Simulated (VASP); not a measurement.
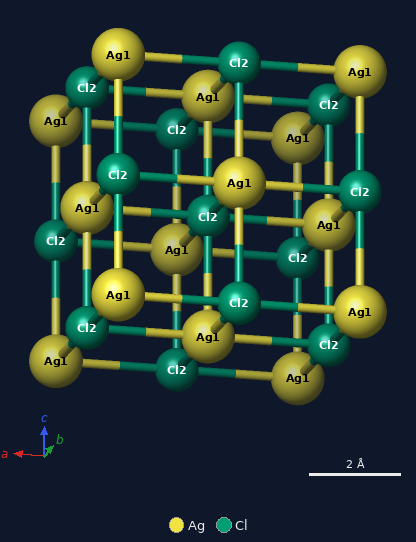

Figure 1. The structure (ball-and-stick view of the cell 4 times as large as that of the calculation, set on its symmetry axes, seen at an oblique angle; atoms are numbered from 1 in the order of the input). An atom can appear more than once, as a periodic image. Near neighbours in the periodic cell (some may lie outside the picture): Ag has 6 Cl at 2.77 Å; Cl has 6 Ag at 2.77 Å.

## Single-point calculation of AgCl

The run: single-point calculation of AgCl (Fm-3m, 2 atoms in the cell). Method and program: DFT, plane waves, PAW, settings varied from a r2SCAN run (VASP 6.6.1).

The structure derives from an entry of the Crystallography Open Database. The geometry comes from this level: r2SCAN (a point of a series of strains).

**INCAR**
```
ENCUT = 520.000000
SIGMA = 0.010000
EDIFF = 1.00e-07
ALGO = Normal
METAGGA = R2SCAN
PREC = Accurate
IBRION = -1
ISIF = 2
ISMEAR = 0
NSW = 0
LCHARG = .FALSE.
LWAVE = .FALSE.
LREAL = .FALSE.
NBANDS = 33
LDAU = .TRUE.
LDAUTYPE = 2
LDAUL = 2 -1
LDAUU = 6.0 0
LDAUJ = 0 0
LMAXMIX = 4
LASPH = .FALSE.
NELM = 53
```

**KPOINTS**
```
KPOINTS created by Atomic Simulation Environment
0
Gamma
8 8 8
0 0 0
```

**POSCAR**
```
Ag Cl
 1.0000000000000000
     0.0000000000000000    2.7731725636721740    2.7731725636721740
     2.7731725636721740    0.0000000000000000    2.7731725636721740
     2.7731725636721740    2.7731725636721740    0.0000000000000000
 Ag  Cl
   1   1
Cartesian
 -0.0000000000000000 -0.0000000000000000 -0.0000000000000000
  2.7731725636721736  2.7731725636721736  2.7731725636721736
```

Run on 1 CPU thread, shared host.

Command:
```bash
mpirun -np 1 vasp_std
```

**OSZICAR**
```
N       E                     dE             d eps       ncg     rms          rms(c)
DAV:   1     0.104307818214E+03    0.10431E+03   -0.74521E+03  1914   0.505E+02
DAV:   2    -0.256154257004E+02   -0.12992E+03   -0.11323E+03  2313   0.158E+02
DAV:   3    -0.321862983094E+02   -0.65709E+01   -0.65060E+01  2345   0.361E+01
DAV:   4    -0.322196127021E+02   -0.33314E-01   -0.33305E-01  2268   0.259E+00
DAV:   5    -0.322198955097E+02   -0.28281E-03   -0.28280E-03  2489   0.232E-01    0.628E+00
DAV:   6    -0.273730336551E+02    0.48469E+01   -0.11103E+00  2054   0.949E+00    0.511E+00
DAV:   7    -0.273248909960E+02    0.48143E-01   -0.84035E-02  2322   0.166E+00    0.361E+00
DAV:   8    -0.273181422904E+02    0.67487E-02   -0.77769E-02  2400   0.208E+00    0.719E-01
DAV:   9    -0.273199663648E+02   -0.18241E-02   -0.26584E-03  2221   0.357E-01    0.311E-01
DAV:  10    -0.273194447420E+02    0.52162E-03   -0.74841E-04  2238   0.255E-01    0.722E-02
DAV:  11    -0.273195342440E+02   -0.89502E-04   -0.22953E-04  2376   0.970E-02    0.695E-02
DAV:  12    -0.273194841398E+02    0.50104E-04   -0.95832E-05  2343   0.936E-02    0.166E-02
DAV:  13    -0.273194849064E+02   -0.76660E-06   -0.29890E-06  2324   0.920E-03    0.374E-03
DAV:  14    -0.273194847545E+02    0.15192E-06   -0.78130E-08  2273   0.330E-03    0.185E-03
DAV:  15    -0.273194848551E+02   -0.10059E-06   -0.57911E-08  1479   0.172E-03    0.742E-04
DAV:  16    -0.273194848531E+02    0.19854E-08   -0.21962E-09  1189   0.269E-04
   1 F= -.27319485E+02 E0= -.27319485E+02  d E =-.701130E-86
```

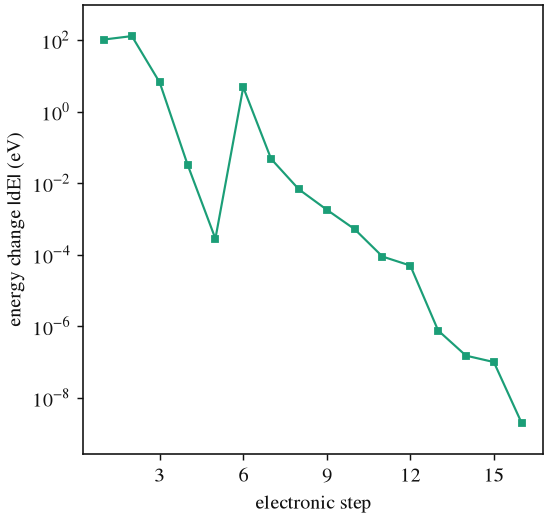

Figure 2. Convergence of the self-consistent field: energy change |dE| against the electronic step. It takes 16 electronic steps. The density is held fixed in the first few steps, and dE rises again when its update begins.

**Parts of OUTCAR**
```
k-points           NKPTS =     29   k-points in BZ     NKDIM =     29   number of bands    NBANDS=     33

   NELECT =      18.0000    total number of electrons

   dimension x,y,z NGX =    30 NGY =   30 NGZ =   30
   dimension x,y,z NGXF=    60 NGYF=   60 NGZF=   60

  energy-cutoff  :      520.00
  volume of cell :       42.65
      direct lattice vectors                 reciprocal lattice vectors
     0.000000000  2.773172564  2.773172564    -0.180298913  0.180298913  0.180298913
     2.773172564  0.000000000  2.773172564     0.180298913 -0.180298913  0.180298913
     2.773172564  2.773172564  0.000000000     0.180298913  0.180298913 -0.180298913

 k-points in reciprocal lattice and weights: KPOINTS created by Atomic Simulation Env
   0.00000000  0.00000000  0.00000000       0.002
   0.12500000  0.00000000  0.00000000       0.016
   0.25000000  0.00000000  0.00000000       0.016
   0.37500000  0.00000000  0.00000000       0.016
   0.50000000  0.00000000  0.00000000       0.008
   0.12500000  0.12500000  0.00000000       0.012
   0.25000000  0.12500000  0.00000000       0.047
   0.37500000  0.12500000  0.00000000       0.047
   0.50000000  0.12500000  0.00000000       0.047
  -0.37500000  0.12500000  0.00000000       0.047
  -0.25000000  0.12500000  0.00000000       0.047
  -0.12500000  0.12500000  0.00000000       0.023
   0.25000000  0.25000000  0.00000000       0.012
   0.37500000  0.25000000  0.00000000       0.047
   0.50000000  0.25000000  0.00000000       0.047
  -0.37500000  0.25000000  0.00000000       0.047
  -0.25000000  0.25000000  0.00000000       0.023
   0.37500000  0.37500000  0.00000000       0.012
   0.50000000  0.37500000  0.00000000       0.047
  -0.37500000  0.37500000  0.00000000       0.023
   0.50000000  0.50000000  0.00000000       0.006
   0.37500000  0.25000000  0.12500000       0.047
   0.50000000  0.25000000  0.12500000       0.094
  -0.37500000  0.25000000  0.12500000       0.047
   0.50000000  0.37500000  0.12500000       0.047
  -0.37500000  0.37500000  0.12500000       0.094
  -0.25000000  0.37500000  0.12500000       0.047
  -0.37500000  0.50000000  0.12500000       0.023
  -0.25000000  0.50000000  0.25000000       0.012

 E-fermi :   2.5801

 k-point     1 :       0.0000    0.0000    0.0000
  band No.  band energies     occupation
      1     -12.3412      2.00000
      2      -1.1346      2.00000
      3      -1.1346      2.00000
      4      -1.0819      2.00000
      5      -1.0819      2.00000
      6      -1.0819      2.00000
      7       1.0275      2.00000
      8       1.0275      2.00000
      9       1.0275      2.00000
     10       5.0660      0.00000
     11      14.4461      0.00000
     12      14.4461      0.00000
     13      14.4461      0.00000
     14      16.2974      0.00000
     15      17.3755      0.00000
     16      17.3755      0.00000
     17      17.9328      0.00000
     18      17.9328      0.00000
     19      17.9328      0.00000
     20      24.0151      0.00000
     21      29.8658      0.00000
     22      29.8658      0.00000
     23      29.8658      0.00000
     24      31.2537      0.00000
     25      31.2537      0.00000
     26      31.2537      0.00000
     27      33.7992      0.00000
     28      33.7992      0.00000
     29      35.2880      0.00000
     30      35.2880      0.00000
     31      35.2880      0.00000
     32      39.8228      0.00000
     33      41.7252      0.00000

 k-point     2 :       0.1250    0.0000    0.0000
  band No.  band energies     occupation
      1     -12.2827      2.00000
      2      -1.3369      2.00000
      3      -1.3369      2.00000
      4      -1.1721      2.00000
      5      -1.0461      2.00000
      6      -1.0461      2.00000
      7       0.6247      2.00000
      8       1.2900      2.00000
      9       1.2900      2.00000
     10       5.7342      0.00000
     11      13.2502      0.00000
     12      14.3076      0.00000
     13      14.3076      0.00000
     14      15.9958      0.00000
     15      15.9958      0.00000
     16      16.9598      0.00000
     17      18.4109      0.00000
     18      20.0410      0.00000
     19      20.0410      0.00000
     20      24.9428      0.00000
     21      27.7647      0.00000
     22      28.2927      0.00000
     23      28.2927      0.00000
     24      31.4528      0.00000
     25      31.4528      0.00000
     26      32.8682      0.00000
     27      33.0617      0.00000
     28      33.0617      0.00000
     29      35.5127      0.00000
     30      37.4819      0.00000
     31      37.4819      0.00000
     32      40.2560      0.00000
     33      42.0649      0.00000

 k-point     3 :       0.2500    0.0000    0.0000
  band No.  band energies     occupation
      1     -12.1359      2.00000
      2      -1.7172      2.00000
      3      -1.7172      2.00000
      4      -1.5446      2.00000
      5      -0.9478      2.00000
      6      -0.9478      2.00000
      7       0.1374      2.00000
      8       1.8138      2.00000
      9       1.8138      2.00000
     10       7.0326      0.00000
     11      11.7734      0.00000
     12      13.2811      0.00000
     13      13.2811      0.00000
     14      16.1176      0.00000
     15      16.1176      0.00000
     16      16.6865      0.00000
     17      20.8739      0.00000
     18      22.6990      0.00000
     19      22.6990      0.00000
     20      23.6444      0.00000
     21      25.4787      0.00000
     22      25.4787      0.00000
     23      28.9060      0.00000
     24      31.6578      0.00000
     25      31.6578      0.00000
     26      33.1060      0.00000
     27      33.1060      0.00000
     28      33.7347      0.00000
     29      36.1800      0.00000
     30      38.2058      0.00000
     31      38.2058      0.00000
     32      38.6780      0.00000
     33      40.9042      0.00000

 k-point     4 :       0.3750    0.0000    0.0000
  band No.  band energies     occupation
      1     -11.9804      2.00000
      2      -2.0598      2.00000
      3      -2.0121      2.00000
      4      -2.0121      2.00000
      5      -0.8465      2.00000
      6      -0.8465      2.00000
      7       0.0127      2.00000
      8       2.2656      2.00000
      9       2.2656      2.00000
     10       8.0298      0.00000
     11      10.9355      0.00000
     12      12.2720      0.00000
     13      12.2720      0.00000
     14      16.8190      0.00000
     15      17.1410      0.00000
     16      17.1410      0.00000
     17      20.9183      0.00000
     18      22.8958      0.00000
     19      22.8958      0.00000
     20      24.1444      0.00000
     21      25.4364      0.00000
     22      25.4364      0.00000
     23      31.4687      0.00000
     24      31.4687      0.00000
     25      32.1935      0.00000
     26      32.9662      0.00000
     27      33.4288      0.00000
     28      33.4288      0.00000
     29      35.3713      0.00000
     30      36.1835      0.00000
     31      36.1835      0.00000
     32      37.2434      0.00000
     33      40.7894      0.00000

 k-point     5 :       0.5000    0.0000    0.0000
  band No.  band energies     occupation
      1     -11.9132      2.00000
      2      -2.2859      2.00000
      3      -2.1191      2.00000
      4      -2.1191      2.00000
      5      -0.8038      2.00000
      6      -0.8038      2.00000
      7       0.0117      2.00000
      8       2.4426      2.00000
      9       2.4426      2.00000
     10       8.2893      0.00000
     11      10.8017      0.00000
     12      11.8944      0.00000
     13      11.8944      0.00000
     14      17.2878      0.00000
     15      17.9038      0.00000
     16      17.9038      0.00000
     17      19.4839      0.00000
     18      21.6221      0.00000
     19      21.6221      0.00000
     20      26.7390      0.00000
     21      27.0539      0.00000
     22      27.0539      0.00000
     23      29.9285      0.00000
     24      30.8839      0.00000
     25      30.8839      0.00000
     26      33.3397      0.00000
     27      33.3397      0.00000
     28      34.8510      0.00000
     29      35.5314      0.00000
     30      35.5314      0.00000
     31      35.6553      0.00000
     32      38.1732      0.00000
     33      38.4862      0.00000

 [... the levels of 23 k-points are left out ...]

 k-point    29 :      -0.2500    0.5000    0.2500
  band No.  band energies     occupation
      1     -11.9035      2.00000
      2      -1.9052      2.00000
      3      -1.3748      2.00000
      4      -1.3748      2.00000
      5      -0.7093      2.00000
      6      -0.7031      2.00000
      7       0.0881      2.00000
      8       0.0881      2.00000
      9       1.1639      2.00000
     10       8.3350      0.00000
     11      11.7754      0.00000
     12      11.7754      0.00000
     13      12.3472      0.00000
     14      17.7337      0.00000
     15      17.7337      0.00000
     16      19.2291      0.00000
     17      20.2967      0.00000
     18      23.2946      0.00000
     19      25.0210      0.00000
     20      25.0210      0.00000
     21      25.5272      0.00000
     22      27.4004      0.00000
     23      27.4004      0.00000
     24      28.3322      0.00000
     25      28.8657      0.00000
     26      32.2078      0.00000
     27      34.7661      0.00000
     28      34.7661      0.00000
     29      34.7728      0.00000
     30      34.8905      0.00000
     31      35.1820      0.00000
     32      35.1820      0.00000
     33      36.2832      0.00000

  Total       -0.2070344     -0.2070344     -0.2070344      0.0000000      0.0000000     -0.0000000
  in kB       -7.7766479     -7.7766479     -7.7766479      0.0000000      0.0000000     -0.0000000
  external PRESSURE =      -7.7766479 kB  Pullay stress =       0.0000000 kB

 POSITION                                       TOTAL-FORCE (eV/Angst)
 -----------------------------------------------------------------------------------
      0.00000      0.00000      0.00000         0.000000      0.000000      0.000000
      2.77317      2.77317      2.77317         0.000000      0.000000     -0.000000
 -----------------------------------------------------------------------------------
    total drift:                               -0.000000      0.000000      0.000000

  FREE ENERGIE OF THE ION-ELECTRON SYSTEM (eV)
  ---------------------------------------------------
  free  energy   TOTEN  =       -27.3194848531 eV

  energy  without entropy=      -27.3194848531  energy(sigma->0) =      -27.31948485
```

**Summary**

```json
{"quantity": "outcome", "value": "converged"}
{"quantity": "space group (tolerance 0.01 Å)", "value": "Fm-3m (225)"}
{"quantity": "electrons treated", "value": "18"}
{"quantity": "free energy", "value": "−27.3195 eV"}
{"quantity": "Fermi energy", "value": "2.580 eV"}
{"quantity": "band gap", "value": "2.62 eV"}
{"quantity": "pressure", "value": "−0.78 GPa"}
{"quantity": "largest force (length of the vector)", "value": "under 0.001 eV/Å"}
{"quantity": "wall time", "value": "2.2 min"}
{"quantity": "peak memory", "value": "0.18 GiB"}
```

Settings chosen away from the usual ones: NBANDS changed; LDAU = .TRUE.; LDAUTYPE = 2; LDAUL = 2 -1; LDAUU = 6.0 0; LDAUJ = 0 0; LMAXMIX = 4; LASPH = .FALSE.; NELM = 53.

Hardware used: one MPI rank of Intel Xeon Platinum 8488C. The machine was shared with other jobs.
